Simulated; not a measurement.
**Sn: single-point calculation**

The run: single-point calculation of Sn (P1, 4 atoms in the cell). Method and program: DFT PBEsol, scalar-relativistic, plane waves, PAW, no spin polarisation.

The structure derives from an entry of the Crystallography Open Database. It belongs to a series of runs on one base structure; here: a zone-boundary wave of random shape, sigma 0.15 A. Figures and captions count atoms from 1; the log counts them from 0 in places.

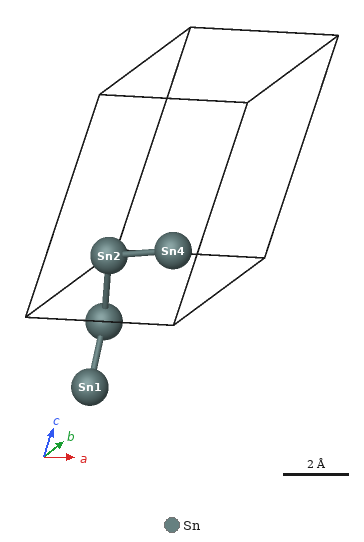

Figure 1. The input geometry (ball-and-stick view of the cell of the calculation, set on other vectors, seen at an oblique angle; atoms are numbered from 1 in the order of the input).

**The input**
```yaml
crystal:
  lattice:
    - [0.0, -3.2707792878, -3.2707792878]
    - [-3.2707792878, 0.0, -3.2707792878]
    - [3.2707792878, 3.2707792878, -6.5415585756]
  atoms:
    - { symbol: Sn, position: [0.8416233144, 0.7467320745, 0.7580244885] }
    - { symbol: Sn, position: [0.1583766856, 0.2532679255, 0.2419755115] }
    - { symbol: Sn, position: [0.3283955409, 0.3947949733, 0.8952956006] }
    - { symbol: Sn, position: [0.9216044591, 0.8552050267, 0.3547043994] }
basis:
  ecutwfc: 420
kpoints:
  mp_grid: { grid: [12, 12, 8] }
hamiltonian:
  xc: pbesol
scf:
  occupations: { method: gaussian, width: 0.15 }
output:
  forces: true
  stress: true
  eigenvalues: true
```

Launched with:
```bash
dft run input.yaml --threads 1 --pin off --max-ram 2560MiB --backend cpu --events-out ev --progress --plain --runs-dir out
```

**The program's output**
```
Engine: dft, x86_64-unknown-linux-gnu
Pseudopotentials: kind: paw
Pseudopotential: Sn, paw, valence charge 14, recommended cutoff 420 eV (normal), Sn.paw
Functional definition: PBEsol
  exchange = pbesol_x
  correlation = pbesol_c
Crystal: 4 atoms, lattice volume = 139.963 Å³
Basis set: ecut = 420 eV, 2743 PW (Γ), exchange–correlation on 64×64×108 points (8 copies of the dense FFT grid, shifted against one another)
Bands: 34, of which v1, the nominal top of the filled ones, is band 28 counted from 1 (27 counted from 0)
Symmetry: 1 space group operations
Space group: P1 (ITA 1), of the structure as read, at distance tolerance 5.2e-5 Å
k-points: 580 of 1152 (time reversal used)
Non-local potential: Sn, projectors of the file, l = 0: 2, l = 1: 2, l = 2: 2, l = 3: 2
PAW form: soft (Blöchl's): semilocal exchange-correlation on the pseudo side does not see the compensation charge
PAW frozen core: Sn, regenerated for the run's functional, and the local potential with it (the file was generated under x = pbe(κ = 0.804, μ = 0.2195149727645171), c = pbe(β = 0.06672455060314922))
PAW one-centre angular grid: Sn, 590 points (default); XC on 64 Gauss nodes
Initial density: superposition of atomic densities (neutral atoms: chi_scale 0, normalization atom), corrected by the library's trained network
Initial wavefunctions: pseudopotential atomic-orbital guess
Functional: x = pbesol(κ = 0.804, μ = 0.12345679012345678), c = pbesol(β = 0.046)
SCF iter   1: F=—  HF=-23796.379384 eV  |F-HF|=—  |Δ(HF+E_count)|=         —  Δρ=2.79e-3  dr2=9.86e-3  ethr=1.77e-3  ⟨swp⟩=6.7  Hψ=85069  notcnv=0
preconditioner: auto → LDOS  [metal: Δε(μ)=0.007 eV  Ē_g=19.372 eV  σ=0.150 eV  W_gap=0.03  n_scr=28 (ndim 8)  ℏωp=23.5 eV  f_vac=0.079  D(μ)=1.07/eV (n_scr^D=2)  β→1.0]
SCF iter   2: F=—  HF=-23796.379592 eV  |F-HF|=—  |Δ(HF+E_count)|=   2.08e-4  Δρ=1.96e-3  dr2=4.73e-3  ethr=1.76e-5  ⟨swp⟩=2.0  Hψ=40660  notcnv=0
SCF iter   3: F=—  HF=-23796.376698 eV  |F-HF|=—  |Δ(HF+E_count)|=   2.89e-3  Δρ=2.23e-4  dr2=6.76e-5  ethr=8.44e-6  ⟨swp⟩=2.0  Hψ=35353  notcnv=0
SCF iter   4: F=—  HF=-23796.376706 eV  |F-HF|=—  |Δ(HF+E_count)|=   8.19e-6  Δρ=5.84e-5  dr2=8.85e-6  ethr=1.21e-7  ⟨swp⟩=2.0  Hψ=35477  notcnv=0
SCF iter   5: F=—  HF=-23796.376705 eV  |F-HF|=—  |Δ(HF+E_count)|=   1.03e-6  Δρ=2.00e-5  dr2=1.23e-6  ethr=1.58e-8  ⟨swp⟩=2.0  Hψ=35373  notcnv=0
SCF iter   6: F=-23796.376705 eV  HF=-23796.376705 eV  |F-HF|=2.70e-8  |Δ(HF+E_count)|=   2.06e-7  Δρ=5.65e-6  dr2=6.18e-8  ethr=1.79e-10  ⟨swp⟩=8.9  Hψ=112127  notcnv=0
SCF 1 converged in 6 iterations: F = -23796.376705 eV  dr2 = 6.18e-8
  greatest PAW one-centre occupation: 0.991 electrons in one spin orbital (limit 2), on the Sn atom at site 0 (counted from 0), in its partial waves of l = 2
```

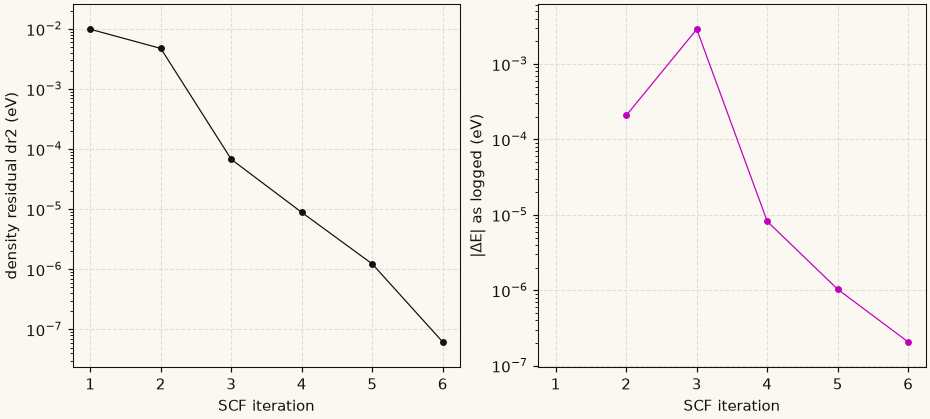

Figure 2. Convergence of the self-consistent field: density residual dr2 and size of the energy change against the SCF iteration. The residual falls at every step.

```
SCF converged after 6 iterations
Free energy (F): -23796.376705 eV
Harris-Foulkes:  -23796.376705 eV  (|F-HF|=2.70e-8)
Internal energy: -23796.364635 eV  (E = F + TS)
E sigma→0 (E₀):  -23796.370670 eV
Entropy (-TS):   -0.012070 eV (-3.017 meV/atom)
Fermi energy:    7.446391 eV
--- Per-component energies (eV) ---
  E_band       = -529.262282
  E_kinetic    = 753.977166
  E_local      = -4848.685394  (includes V_loc(G=0)·N_el)
  E_nonlocal   = -120.761838
  E_hartree    = 2749.017659
  E_xc         = -1516.953378
  E_vxc        = -387.872077  (∫ρ·V_xc dr)
  E_paw        = -16263.487017  (= ΣΔE_a)
  E_vpaw       = -1423.955370  (= ΣTr[D̂ρ^β])
  E_aug_tail   = -0.000002  (compensation charges beyond the density's cutoff)
  E_ewald      = -4550.611191
  E_core_change = 1.139359  (= ΣΔE_core)
  E_smearing   = -0.012070  (= −TS)
  E_closure    = -0.000000  (closes the sum)
  Σ components = -23796.376705   (vs F -23796.376705, Δ=0.00e0)
--- Forces (eV/Å), atoms counted from 1 ---
  atom   1  Sn    -3.72522151     3.16229837     3.73581026
  atom   2  Sn    -1.34334263    -2.08532638    -3.17749178
  atom   3  Sn     2.46653286    -4.40303157    -2.47042147
  atom   4  Sn     2.60202534     3.32604983     1.91207899
  max |Σ_I F_I| component: 2.40e-5 eV/Å
--- Stress (GPa, compression-positive) ---
       10.649203       0.686336      -1.436158
        0.686338       3.653837       4.271534
       -1.436160       4.271534       5.776130
  P = ⅓ Tr σ = 6.6931 GPa (66.931 kbar)
--- Band table (eV; the first three rows and the last of 580) ---
  k-point 0: bands = ["-14.9666", "-14.9414", "-14.6680", "-14.5719", "-14.4875", "-14.4621", "-14.4311", "-14.4059", "-14.2700", "-14.2563", "-14.2002", "-14.1689", "-14.1156", "-14.0987", "-14.0536", "-14.0309", "-13.9806", "-13.9373", "-13.9305", "-13.7451", "-3.4699", "-1.8523", "1.1025", "5.3583", "5.8963", "6.5045", "6.9957", "7.6093", "8.4229", "8.4645", "8.4903", "8.5979", "9.2124", "11.5846"]
  k-point 1: bands = ["-14.9662", "-14.9417", "-14.6675", "-14.5719", "-14.4884", "-14.4612", "-14.4327", "-14.4064", "-14.2681", "-14.2567", "-14.1996", "-14.1682", "-14.1162", "-14.0998", "-14.0539", "-14.0285", "-13.9813", "-13.9391", "-13.9292", "-13.7453", "-3.4392", "-1.9491", "1.2772", "5.3430", "5.7877", "6.1962", "7.0212", "7.7309", "8.3367", "8.3997", "8.5420", "8.6672", "9.4707", "11.6366"]
  k-point 2: bands = ["-14.9653", "-14.9426", "-14.6661", "-14.5720", "-14.4906", "-14.4587", "-14.4376", "-14.4069", "-14.2640", "-14.2576", "-14.1980", "-14.1664", "-14.1175", "-14.1031", "-14.0538", "-14.0234", "-13.9829", "-13.9429", "-13.9269", "-13.7458", "-3.3524", "-2.1759", "1.7366", "5.0383", "5.4397", "6.0340", "7.0866", "7.7528", "8.2198", "8.3080", "8.6422", "8.7648", "10.0713", "11.7614"]
  k-point 579: bands = ["-15.0299", "-14.9537", "-14.7826", "-14.6150", "-14.4977", "-14.4487", "-14.4286", "-14.3114", "-14.2455", "-14.2377", "-14.2164", "-14.1799", "-14.1122", "-14.0849", "-14.0460", "-14.0162", "-13.9626", "-13.8939", "-13.8610", "-13.7478", "-2.1920", "-0.6711", "-0.3853", "2.3526", "3.9021", "4.9630", "5.4999", "5.9428", "7.7756", "8.6868", "9.6539", "10.7053", "11.4837", "12.5913"]
```

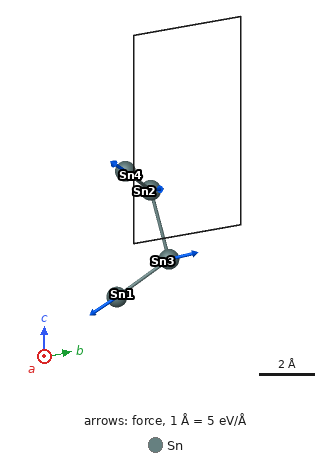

Figure 3. Forces on the atoms as blue arrows (ball-and-stick view of the cell of the calculation, set on other vectors, along the a axis; atoms are numbered from 1 in the order of the input). The largest act on Sn1 (6.15 eV/Å); Sn3 (5.62 eV/Å); Sn4 (4.64 eV/Å); Sn2 (4.03 eV/Å). The geometry is not a stationary point of this energy.

**Key numbers**

| quantity | value |
| --- | --- |
| outcome | converged |
| space group (tolerance 0.01 Å) | P1 (1) |
| electrons treated | 56 |
| free energy | −23796.3767 eV |
| Fermi energy | 7.446 eV |
| gap on the k-point mesh | none (metallic) |
| pressure | 6.69 GPa |
| largest force (length of the vector) | 6.151 eV/Å |
| hardware | 1 thread of Oxide Virtual Turin-like (Zen 5), 32 GiB of memory available, shared host |
| wall time | 2.9 min |
| peak memory | 1.9 GiB |
